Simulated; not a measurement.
# BaTe: how far functionals differ on the gap

BaTe (space group Fm3̄m, No. 225), a = 7.065 Å. Every run used the same cell, in the unnamed code. It was relaxed with PBE.

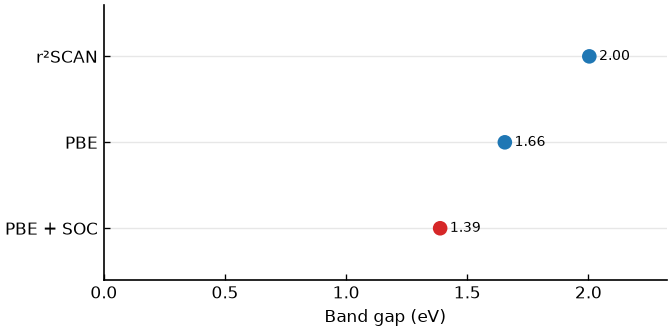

PBE + SOC gives the smallest gap, 1.39 eV, and r²SCAN the largest, 2.00 eV. Spin–orbit coupling (SOC) lowers the gap of PBE by 0.27 eV. All place the valence top at Γ and the conduction bottom at X.

Unless a measurement is named, the values are calculated.

Wall times in the study that this comes from, which may hold more runs than are used here (BaTe, 2 atoms), all on 2 threads of Arm Neoverse V2, shared host:

| program | run | level | k-mesh | cutoff | dense mesh | runs | wall time |
| --- | --- | --- | --- | --- | --- | --- | --- |
| unnamed code | SCF | PBE | 4×4×4 | 420 eV | – | 1 | 0.64 s |
| unnamed code | cell relaxation | PBE | 8×8×8 | 420 eV | – | 4 | 3.4 to 7.8 s each |
| unnamed code | SCF, dense-mesh levels and bands, from a saved state | PBE | 8×8×8 | 420 eV | 16×16×16 | 1 | 7.5 s |
| unnamed code | SCF and states at listed k-points, from a saved state | PBE | 8×8×8 | 420 eV | – | 1 | 5.8 s |
| BoltzTraP2 | BoltzTraP2 interpolation and integration | PBE | – | – | 16×16×16 | 1 | 4.8 s |
| unnamed code | SCF and states at listed k-points | PBE | 6×6×6 | 420 eV | – | 6 | 1.6 to 2.7 s each |
| unnamed code | DFPT phonons | PBE | 8×8×8 | 420 eV | – | 1 | 48 s |
| unnamed code | SCF | PBE, spin-orbit | 8×8×8 | 420 eV | – | 1 | 10 s |
| unnamed code | SCF, dense-mesh levels and bands, from a saved state | PBE, spin-orbit | 8×8×8 | 420 eV | 14×14×14 | 1 | 70 s |
| unnamed code | SCF and states at listed k-points, from a saved state | PBE, spin-orbit | 8×8×8 | 420 eV | – | 1 | 87 s |
| BoltzTraP2 | BoltzTraP2 interpolation and integration | PBE, spin-orbit | – | – | 14×14×14 | 1 | 4.6 s |
